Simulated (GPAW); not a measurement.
**Cost against accuracy in the optics of AlAs**

How far do the settings move the optical read-outs of AlAs?

Method: DFT, LDA, plane-wave PAW (GPAW data sets), scalar-relativistic, RPA, optical limit, in GPAW 26.7.0.

**1. The structure**

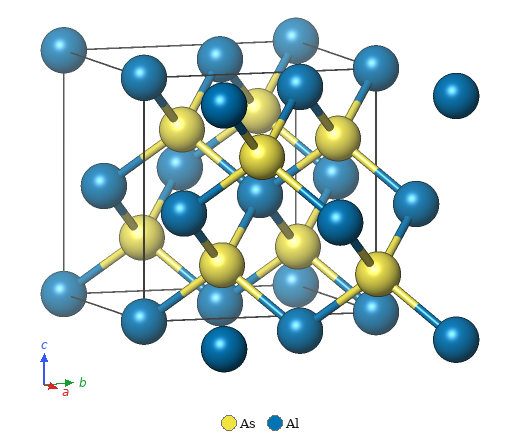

The cell as given, slightly off an axis (arsenic yellow, aluminium blue). 2×1×1 cells are drawn. This picture shows the conventional cell, with its axes. Bonds to atoms that aren't drawn are left out. Some periodic images of atoms are drawn too.

Structure file:

```xyz
2
Lattice="0.0000 2.8304 2.8304 2.8304 0.0000 2.8304 2.8304 2.8304 0.0000" Properties=species:S:1:pos:R:3 pbc="T T T"
As    4.2456    4.2456    4.2456
Al    0.0000    0.0000    0.0000
```

**2. Bands for the response**

The response needs many more empty bands than the density does.

This step: DFT, LDA, plane-wave PAW (GPAW data sets), scalar-relativistic, bands at fixed density (GPAW 26.7.0).

Contents of nscf.py:

```python
from ase.dft.bandgap import bandgap
from gpaw import GPAW, FermiDirac

calc = GPAW('gs.gpw').fixed_density(kpts={'size': (11, 11, 11), 'gamma': True}, nbands=45, convergence={'bands': 39},
                                    occupations=FermiDirac(0.001), txt='nscf.txt')
print('gap (eV)', bandgap(calc, output=None)[0])
print('direct gap (eV)', bandgap(calc, direct=True, output=None)[0])
print('top band over the Fermi level (eV)', min(calc.get_eigenvalues(kpt=k)[38] for k in range(len(calc.get_ibz_k_points()))) - calc.get_fermi_level())
calc.write('full.gpw', mode='all')
```

Command:

```
> OMP_NUM_THREADS=1 python nscf.py
```

Numbers of over 12 decimals in the logs are rounded to 6 here.

Output:

```text
Diagonalizing LCAO Hamiltonian
Converting LCAO to pw mode
convergence criteria:
- Maximum integral of absolute [eigenst]ate change: 4e-08 eV^2 / valence electron
maximum number of iterations: 150

SCF iterations
|iter     |      energy | eigst |  dens |
|iter:   1||             | +4.07 |       |
|iter:   2||             | +2.72 |       |
|iter:   3||             | +1.71 |       |
[...]
|iter:  15||             | -6.84 |       |
|iter:  16||             | -7.12 |       |
|iter:  17||             | -7.56c|       |
SCF steps: 17
  __  _  _
 | _ |_)|_||  |
 |__||  | ||/\| - 26.7.0

Versions:
  Python: 3.12.14
  ASE:    3.29.0
  Numpy:  2.5.5
  Scipy:  1.18.1
  Libxc:  7.0.0

Input parameters:
  mode=PW(ecut=500.0),
  convergence={'bands': 39},
  gpts=array([21, 21, 21]),
  kpts=MonkhorstPack(size=(11, 11, 11), gamma=True),
  maxiter=150,
  nbands=45,
  occupations=Occupations(name='fermi-dirac', width=0.001, fixmagmom=False),
  parallel={},
  xc=XC(name='LDA')

--- standard output ---
gap (eV) 1.387249
direct gap (eV) 1.868912
top band over the Fermi level (eV) 38.930091
```

It took 2.4 min on 1 thread of Arm Neoverse N1, shared host; peak memory 0.19 GiB.

Numbers from this step:

| Property | Result |
| --- | --- |
| gap on the k-mesh | 1.387 eV |
| direct gap on the mesh | 1.869 eV |

**3. Dielectric function, RPA**

Transitions between filled and empty bands, summed over the zone, give the optical response, so mesh, band count and broadening shape it.

The induced potential is part of this response.

This step: DFT, LDA, plane-wave PAW (GPAW data sets), scalar-relativistic, RPA, optical limit (GPAW 26.7.0).

Contents of df.py:

```python
from gpaw.response.df import DielectricFunction

df = DielectricFunction('full.gpw', frequencies={'type': 'nonlinear', 'domega0': 0.03, 'omega2': 8},
                        ecut=50,
                        eta=0.15,
                        nbands=39,
                        txt='df.txt')
for direction in ['x']:
    df.get_dielectric_function(xc='RPA', direction=direction, filename=f'df_{direction}.csv')
```

Command:

```
> OMP_NUM_THREADS=1 python df.py
```

Output:

```text
Using integrator: PointIntegrator
NonLinearFrequencyDescriptor(from 0.000 to 55.685 eV, 479 points)
Nonperiodic BCs:  [False False False]
Using integrator: PointIntegrator
NonLinearFrequencyDescriptor(from 0.000 to 55.685 eV, 479 points)
Nonperiodic BCs:  [False False False]

Calculating chi0 body with:
    Ground state adapter containing:
    Number of spins: 1
    Number of kpoints: 1331
    Number of irreducible kpoints: 56
    Number of completely occupied states: 4
    Number of partially occupied states: 4

    Linear response parametrization:
    q_c: [0.0, 0.0, 0.0]
[...]
Calculating chi0 optical extensions with:
    Ground state adapter containing:
    Number of spins: 1
    Number of kpoints: 1331
    Number of irreducible kpoints: 56
    Number of completely occupied states: 4
    Number of partially occupied states: 4

    Linear response parametrization:
    Number of frequency points: 479
    Planewave cutoff: 50.0
    Number of bands: 39
    Number of planewaves: 27
    Broadening (eta): 0.15
Integrating chi0 head and wings.

Symmetries of q_c:
    Direct symmetries (Uq -> q): 24
    Indirect symmetries (TUq -> q): 24
In total 48 allowed symmetries.

56 groups of equivalent kpoints. 95.792637% reduction.

Integral kind: spectral function wings
```

Elapsed: 11 s, on 1 thread; peak memory 0.21 GiB.

Read-outs, printed or worked out from the files:

| Item | Value |
| --- | --- |
| electronic dielectric constant ε∞, mean over x, y and z (by symmetry where fewer were run) | 9.238 |
| main peak of Im epsilon, first axis | 4.172 eV |

Values under the direct gap are tails of Lorentzian lines. The Im ε, E ∥ x by photon energy; read off at these points:

```csv
photon energy (eV),"Im ε, E ∥ x"
0.0,0
1.0,0.186
2.0,1.09
3.0,8.34
4.0,19.2
4.2,23.4
5.0,13.6
6.0,5.82
7.0,4.78
8.0,2.82
9.0,2.14
10.0,1.68
11.0,0.989
12.0,0.626
13.0,0.420
```

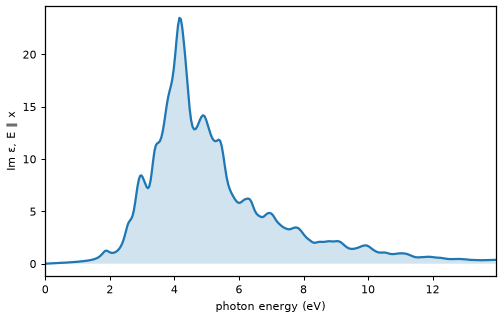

Im ε, E ∥ x against photon energy.

The Im ε, E ∥ x has its highest peak at 4.16 eV. 

**4. Scissors of 0.4 eV**

The gap is opened by hand; the transitions move up and the static response falls.

Changes to df.py since step 3:

```diff
@@ -6,2 +6,3 @@
                         nbands=39,
+                        eshift=0.4,
                         txt='df.txt')
```

Command:

```
> OMP_NUM_THREADS=1 python df.py
```

Output:

```text
Using integrator: PointIntegrator
NonLinearFrequencyDescriptor(from 0.000 to 55.685 eV, 479 points)
Nonperiodic BCs:  [False False False]
Using integrator: PointIntegrator
NonLinearFrequencyDescriptor(from 0.000 to 55.685 eV, 479 points)
Nonperiodic BCs:  [False False False]

Calculating chi0 body with:
    Ground state adapter containing:
    Number of spins: 1
    Number of kpoints: 1331
    Number of irreducible kpoints: 56
    Number of completely occupied states: 4
    Number of partially occupied states: 4

    Linear response parametrization:
    q_c: [0.0, 0.0, 0.0]
[...]
Calculating chi0 optical extensions with:
    Ground state adapter containing:
    Number of spins: 1
    Number of kpoints: 1331
    Number of irreducible kpoints: 56
    Number of completely occupied states: 4
    Number of partially occupied states: 4

    Linear response parametrization:
    Number of frequency points: 479
    Planewave cutoff: 50.0
    Number of bands: 39
    Number of planewaves: 27
    Broadening (eta): 0.15
Integrating chi0 head and wings.

Symmetries of q_c:
    Direct symmetries (Uq -> q): 24
    Indirect symmetries (TUq -> q): 24
In total 48 allowed symmetries.

56 groups of equivalent kpoints. 95.792637% reduction.

Integral kind: spectral function wings
```

Wall time 11 s (1 thread); peak memory 0.21 GiB.

Read-outs, printed or worked out from the files:

```
electronic dielectric constant ε∞, mean over x, y and z (by symmetry where fewer were run) : 8.554
main peak of Im epsilon, first axis                                                        : 4.572 eV
```

The runs together. The Im ε by photon energy; read off at these points:

```csv
photon energy (eV),base run,scissors of 0.4 eV
0.0,0,0
1.0,0.186,0.127
2.0,1.09,0.553
3.0,8.34,4.05
4.0,19.2,12.2
4.2,23.4,15.8
4.6,12.9,23.4
5.0,13.6,12.9
6.0,5.82,8.64
7.0,4.78,4.65
8.0,2.82,3.34
9.0,2.14,2.10
10.0,1.68,1.47
11.0,0.989,1.02
12.0,0.626,0.616
13.0,0.420,0.444
```

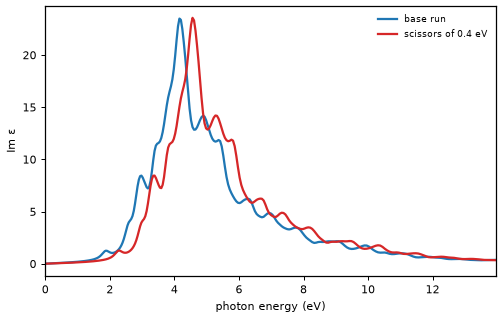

Im ε, plotted against photon energy.

ε∞ goes from 9.24 to 8.55 and the main peak goes from 4.17 to 4.57 eV, at about the same cost with the bands' step included (this step alone took 11 s, against 11 s).

The Im ε (base run) has its highest peak at 4.16 eV. 

**5. Scissors of 0.8 eV**

A scissors shift moves all empty bands up rigidly, as a cheap stand-in for the quasiparticle correction.

Changes to df.py since step 4:

```diff
@@ -6,3 +6,3 @@
                         nbands=39,
-                        eshift=0.4,
+                        eshift=0.8,
                         txt='df.txt')
```

Command:

```
> OMP_NUM_THREADS=1 python df.py
```

Output:

```text
Using integrator: PointIntegrator
NonLinearFrequencyDescriptor(from 0.000 to 55.685 eV, 479 points)
Nonperiodic BCs:  [False False False]
Using integrator: PointIntegrator
NonLinearFrequencyDescriptor(from 0.000 to 55.685 eV, 479 points)
Nonperiodic BCs:  [False False False]

Calculating chi0 body with:
    Ground state adapter containing:
    Number of spins: 1
    Number of kpoints: 1331
    Number of irreducible kpoints: 56
    Number of completely occupied states: 4
    Number of partially occupied states: 4

    Linear response parametrization:
    q_c: [0.0, 0.0, 0.0]
[...]
Calculating chi0 optical extensions with:
    Ground state adapter containing:
    Number of spins: 1
    Number of kpoints: 1331
    Number of irreducible kpoints: 56
    Number of completely occupied states: 4
    Number of partially occupied states: 4

    Linear response parametrization:
    Number of frequency points: 479
    Planewave cutoff: 50.0
    Number of bands: 39
    Number of planewaves: 27
    Broadening (eta): 0.15
Integrating chi0 head and wings.

Symmetries of q_c:
    Direct symmetries (Uq -> q): 24
    Indirect symmetries (TUq -> q): 24
In total 48 allowed symmetries.

56 groups of equivalent kpoints. 95.792637% reduction.

Integral kind: spectral function wings
```

Elapsed: 11 s, on 1 thread; peak memory 0.21 GiB.

This step gave:

```
electronic dielectric constant ε∞, mean over x, y and z (by symmetry where fewer were run) : 7.985
main peak of Im epsilon, first axis                                                        : 4.973 eV
```

The runs together. Im ε against photon energy; read off at these points:

```
photon energy (eV)  base run  scissors of 0.8 eV
               0.0         0                   0
               1.0     0.186              0.0933
               2.0      1.09               0.285
               3.0      8.34                1.19
               4.0      19.2                7.34
               4.2      23.4                11.0
               5.0      13.6                23.4
               6.0      5.82                11.9
               7.0      4.78                6.21
               8.0      2.82                4.01
               9.0      2.14                2.25
              10.0      1.68                1.97
              11.0     0.989                1.28
              12.0     0.626               0.943
              13.0     0.420               0.587
```

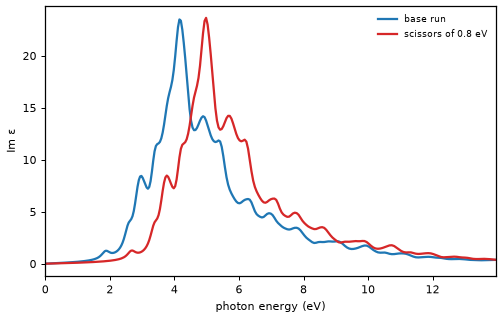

Im ε, plotted against photon energy.

ε∞ goes from 9.24 to 7.99 and the main peak goes from 4.17 to 4.97 eV, at about the same cost with the bands' step included (this step alone took 11 s, against 11 s).

The Im ε (base run) has its highest peak at 4.16 eV. 

**6. Scissors of 1.2 eV**

Changes to df.py since step 5:

```diff
@@ -6,3 +6,3 @@
                         nbands=39,
-                        eshift=0.8,
+                        eshift=1.2,
                         txt='df.txt')
```

Command:

```
> OMP_NUM_THREADS=1 python df.py
```

Output:

```text
Using integrator: PointIntegrator
NonLinearFrequencyDescriptor(from 0.000 to 55.685 eV, 479 points)
Nonperiodic BCs:  [False False False]
Using integrator: PointIntegrator
NonLinearFrequencyDescriptor(from 0.000 to 55.685 eV, 479 points)
Nonperiodic BCs:  [False False False]

Calculating chi0 body with:
    Ground state adapter containing:
    Number of spins: 1
    Number of kpoints: 1331
    Number of irreducible kpoints: 56
    Number of completely occupied states: 4
    Number of partially occupied states: 4

    Linear response parametrization:
    q_c: [0.0, 0.0, 0.0]
[...]
Calculating chi0 optical extensions with:
    Ground state adapter containing:
    Number of spins: 1
    Number of kpoints: 1331
    Number of irreducible kpoints: 56
    Number of completely occupied states: 4
    Number of partially occupied states: 4

    Linear response parametrization:
    Number of frequency points: 479
    Planewave cutoff: 50.0
    Number of bands: 39
    Number of planewaves: 27
    Broadening (eta): 0.15
Integrating chi0 head and wings.

Symmetries of q_c:
    Direct symmetries (Uq -> q): 24
    Indirect symmetries (TUq -> q): 24
In total 48 allowed symmetries.

56 groups of equivalent kpoints. 95.792637% reduction.

Integral kind: spectral function wings
```

It took 11 s on 1 thread; peak memory 0.21 GiB.

Numbers from this step:

```
electronic dielectric constant ε∞, mean over x, y and z (by symmetry where fewer were run) : 7.501
main peak of Im epsilon, first axis                                                        : 5.373 eV
```

The runs together. The Im ε by photon energy; read off at these points:

```
photon energy (eV)  base run  scissors of 1.2 eV
               0.0         0                   0
               1.0     0.186              0.0712
               2.0      1.09               0.193
               3.0      8.34                1.10
               4.0      19.2                6.22
               4.2      23.4                8.39
               5.0      13.6                15.8
               5.4      11.8                23.4
               6.0      5.82                13.9
               7.0      4.78                6.64
               8.0      2.82                4.66
               9.0      2.14                3.50
              10.0      1.68                2.19
              11.0     0.989                1.70
              12.0     0.626               0.952
              13.0     0.420               0.673
```

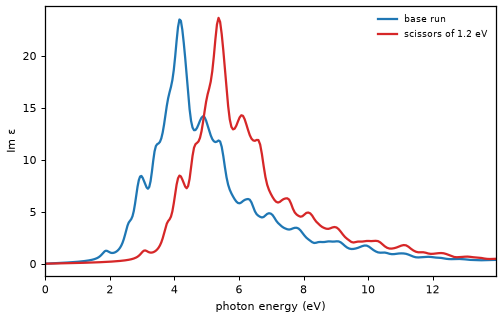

Im ε against photon energy.

ε∞ goes from 9.24 to 7.50 and the main peak goes from 4.17 to 5.37 eV, at about the same cost with the bands' step included (this step alone took 11 s, against 11 s).

The Im ε (base run) has its highest peak at 4.16 eV. 

**7. Scissors of 1.6 eV**

Changes to df.py since step 6:

```diff
@@ -6,3 +6,3 @@
                         nbands=39,
-                        eshift=1.2,
+                        eshift=1.6,
                         txt='df.txt')
```

Command:

```
> OMP_NUM_THREADS=1 python df.py
```

Output:

```text
Using integrator: PointIntegrator
NonLinearFrequencyDescriptor(from 0.000 to 55.685 eV, 479 points)
Nonperiodic BCs:  [False False False]
Using integrator: PointIntegrator
NonLinearFrequencyDescriptor(from 0.000 to 55.685 eV, 479 points)
Nonperiodic BCs:  [False False False]

Calculating chi0 body with:
    Ground state adapter containing:
    Number of spins: 1
    Number of kpoints: 1331
    Number of irreducible kpoints: 56
    Number of completely occupied states: 4
    Number of partially occupied states: 4

    Linear response parametrization:
    q_c: [0.0, 0.0, 0.0]
[...]
Calculating chi0 optical extensions with:
    Ground state adapter containing:
    Number of spins: 1
    Number of kpoints: 1331
    Number of irreducible kpoints: 56
    Number of completely occupied states: 4
    Number of partially occupied states: 4

    Linear response parametrization:
    Number of frequency points: 479
    Planewave cutoff: 50.0
    Number of bands: 39
    Number of planewaves: 27
    Broadening (eta): 0.15
Integrating chi0 head and wings.

Symmetries of q_c:
    Direct symmetries (Uq -> q): 24
    Indirect symmetries (TUq -> q): 24
In total 48 allowed symmetries.

56 groups of equivalent kpoints. 95.792637% reduction.

Integral kind: spectral function wings
```

Wall time 11 s (1 thread); peak memory 0.21 GiB.

Read-outs, printed or worked out from the files:

| Property | Result |
| --- | --- |
| electronic dielectric constant ε∞, mean over x, y and z (by symmetry where fewer were run) | 7.087 |
| main peak of Im epsilon, first axis | 5.773 eV |

(Part 1 of 2 ends here.)

[Machine, clock and banner lines and Python warnings are left out of the logs.]

[Logs are printed without paths, hosts, clocks, repeated set-up lines and the standing remarks that a program may print on its own settings, such as how far it seeks lower states.]

[Hosts, paths, dates, database ids (printed as entryN), source tags and the programs' standing remarks are cut or masked in the printed files.]
